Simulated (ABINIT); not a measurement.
# Selenium (P3_121, 3 atoms a cell): a self-consistent loop beyond G0W0, cycle by cycle, part 2 of 2

How far does self-consistency move the gap of Selenium (P3_121, 3 atoms a cell)?

ABINIT 10.8.3; PBE and many-body steps on it, plane waves. Known limits of the many-body steps: not at the basis limit; no spin-orbit coupling; coarse k mesh.

So far. Step 14 (Self-consistent COHSEX, cycle 4): Against the cycle before, the gap moves by +0.022 eV.

### Step 15. Screening, 3×3×2 mesh, 97 bands, screening to 108.8 eV

This step: RPA screening on PBE, plane waves, norm-conserving pseudopotentials.

The input, run.abi:

```
acell 3*1.0 Angstrom
rprim 
  4.366199999998 0.000000000000 0.000000000000
  -2.183099999999 3.781240118002 0.000000000000
  0.000000000000 0.000000000000 4.953600000000
ntypat 1
znucl 34
natom 3
typat 1 1 1
xred 
  0.225400000000 0.000000000000 0.333333333333
  0.000000000000 0.225400000000 0.666666666667
  0.774600000000 0.774600000000 0.000000000000
pp_dirpath "pseudos"
pseudos "Se.upf"
ecut 48
ngkpt 3 3 2
nshiftk 1
shiftk 0 0 0
kptopt 1
chksymbreak 0
istwfk *1
occopt 1
irdwfk 1
optdriver 3
nband 97
ecuteps 4
inclvkb 2
awtr 1
symchi 1
gwcalctyp 27
nfreqre 1
nfreqim 0
mbpt_sciss 1.488 eV
nqptdm 1
qptdm 
  0 0 0
indata_prefix "in"
outdata_prefix "out"
tmpdata_prefix "tmp"
```

Command:

```sh
$ OMP_NUM_THREADS=1 mpirun -n 4 abinit run.abi > log
```

It took 18 s on 4 MPI ranks of Arm Neoverse V1, shared host; peak memory 1.6 GiB; 73 s of CPU time.

This step gave:

| Quantity | Value |
| --- | --- |
| ε∞ with local fields, on this mesh, along the program's q direction | 10.32 |
| the same without local fields | 11.61 |
| plasma frequency | 34.84 eV |
| plane waves in the screening matrix | 225 |

This screening uses the functional's bands under a rigid shift, the mean opening of the cycle before.

### Step 16. Screening, 3×3×2 mesh, 97 bands, screening to 108.8 eV

This step: RPA screening on PBE from quasiparticle energies and orbitals, plane waves, norm-conserving pseudopotentials.

run.abi, as its differences from that of step 15:

```diff
@@ -33,6 +33,10 @@
 nfreqim 0
-mbpt_sciss 1.488 eV
-nqptdm 1
+irdqps 1
+nqptdm 5
 qptdm 
-  0 0 0
+  0.3333333333 0.0000000000 0.0000000000
+  0.3333333333 0.3333333333 0.0000000000
+  0.0000000000 0.0000000000 0.5000000000
+  0.3333333333 0.0000000000 0.5000000000
+  0.3333333333 0.3333333333 0.5000000000
 indata_prefix "in"
```

The input, mrgscr.stdin:

```
2
merged
q0_SCR
out_SCR
1
```

Command:

```sh
$ OMP_NUM_THREADS=1 mpirun -n 4 abinit run.abi > log; mrgscr < mrgscr.stdin
```

The job ended after 35 s (4 MPI ranks; peak memory 1.5 GiB; 2.4 min of CPU time).

This step gave:

```yaml
plasma_frequency: 34.84 eV
plane_waves_in_the_screening_matrix: 225
```

This screening reads the quasiparticle levels of the cycle before.

### Step 17. Self-consistent COHSEX, cycle 5

This step: self-consistent COHSEX on PBE, plane waves, norm-conserving pseudopotentials.

run.abi, as its differences from that of step 16:

```diff
@@ -24,14 +24,10 @@
 irdwfk 1
-optdriver 3
+optdriver 4
 nband 97
-ecuteps 4
-inclvkb 2
-awtr 1
-symchi 1
 gwcalctyp 27
-nfreqre 1
-nfreqim 0
-irdqps 1
-nqptdm 5
-qptdm 
+ecutsigx 48
+symsigma 0
+nkptgw 6
+kptgw 
+  0.0000000000 0.0000000000 0.0000000000
   0.3333333333 0.0000000000 0.0000000000
@@ -41,2 +37,13 @@
   0.3333333333 0.3333333333 0.5000000000
+bdgw 
+  31 53
+  31 53
+  31 53
+  31 53
+  31 53
+  31 53
+ecuteps 4
+irdscr 1
+irdqps 1
+rhoqpmix 0.3
 indata_prefix "in"
```

Command:

```sh
$ OMP_NUM_THREADS=1 mpirun -n 4 abinit run.abi > log
```

Run time: 76 s. Hardware: 4 MPI ranks; peak memory 2.5 GiB.

Numbers from this step:

* quasiparticle gap on the mesh: 2.6 eV
* gap of the density functional on the mesh: 1.265 eV
* k of the valence top: 0.3333, 0.3333, 0.5
* k of the conduction bottom: 0.3333, 0.3333, 0.5
* least direct quasiparticle gap on the computed points: 2.6 eV

Against the cycle before, the gap moves by +0.004 eV.

### Step 18. Side by side

Times are wall times on 4 MPI ranks of Arm Neoverse V1, shared host, good to a factor of about two. A run's time includes the screening step that it read.

```csv
run,mesh,bands,screening cutoff (eV),DFT gap (eV),gap on the mesh (eV),direct (eV),ε∞ used,time
G0W0,3×3×2,97,108.8,1.265,1.916,1.916,15.65,57 s
"self-consistent COHSEX, cycle 1",3×3×2,97,108.8,1.265,2.202,2.202,15.65,2.1 min
"self-consistent COHSEX, cycle 2",3×3×2,97,108.8,1.265,2.489,2.489,11.28,2.1 min
"self-consistent COHSEX, cycle 3",3×3×2,97,108.8,1.265,2.574,2.574,10.56,2.1 min
"self-consistent COHSEX, cycle 4",3×3×2,97,108.8,1.265,2.596,2.596,10.37,2.1 min
"self-consistent COHSEX, cycle 5",3×3×2,97,108.8,1.265,2.600,2.600,10.32,2.2 min
```

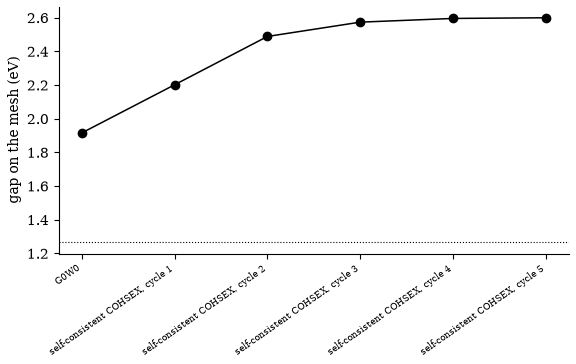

The gap through the cycles; the dotted line is the starting gap.

### Step 19. Outcome

| Property | Result |
| --- | --- |
| G0W0 | 1.916 eV |
| self-consistent COHSEX, cycle 1 | 2.202 eV |
| self-consistent COHSEX, cycle 2 | 2.489 eV |
| self-consistent COHSEX, cycle 3 | 2.574 eV |
| self-consistent COHSEX, cycle 4 | 2.596 eV |
| self-consistent COHSEX, cycle 5 | 2.600 eV |
| known limits | not at the basis limit; no spin-orbit coupling; coarse k mesh |

What this shows: Only the bands that the input lists are updated; the others, empty or deep, keep the functional's energies or take a rigid shift. Self-consistent COHSEX ends at 2.60 eV, +0.68 eV from G0W0, after 5 cycles that took 9.7 min beside the first screening; the last moved the gap by 0.004 eV. Against experiment, by self-consistent COHSEX, cycle 5: the gap of 2.60 eV lies +0.92 eV from the measured 1.68 eV (electronic, 78 K, 2023); the gap of 2.60 eV lies +0.65 eV from the measured 1.95 ± 0.04 eV (optical, 2017). An exciton line or allowed optical edge lies below the quasiparticle gap by the binding energy; a forbidden edge can push the onset above it. These are gaps on the mesh, at modest bands and cutoff. The calculation has static nuclei and no excitons; a measured gap holds zero-point and thermal motion, which mostly lowers it. Bands and cutoff are finite, so the gap is not at the basis limit. The miss can reach some tenths of an eV and take either sign; the mesh is an error of its own. A denser mesh or path gives a starting gap of 1.04 eV: the GW mesh misses a band edge, so its gaps are not the fundamental one. The 3×3×2 mesh is coarse for this cell, which bears on the long-range parts of exchange and screening. In the updated screening the q = 0 part is built from Kohn-Sham bands under a rigid shift, the other q from the quasiparticle levels. The many-body steps are scalar-relativistic: spin-orbit coupling is not in them.

[Paths, hosts, dates, memory and timing lines, banners, echoed tables and standing remarks are left out of the program output.]

[Logs are printed without paths, hosts, clocks, repeated set-up lines and the standing remarks that a program may print on its own settings, such as how far it seeks lower states.]

[Runs of the session that timed out or met a known fault of the program may be left out.]

[Hosts, paths, dates, database ids (printed as entryN), source tags and the programs' standing remarks are cut or masked in the printed files.]

[G0W0 gaps are taken among the corrected bands and points alone; a level outside them can change the order at an edge.]

[Where the unnamed code stands beside ABINIT at settings called matched, ABINIT's density can come from a denser mesh and the files from another edition; pairs whose starting gaps differed by over 0.03 eV were left out, so agreement reads better than it is.]
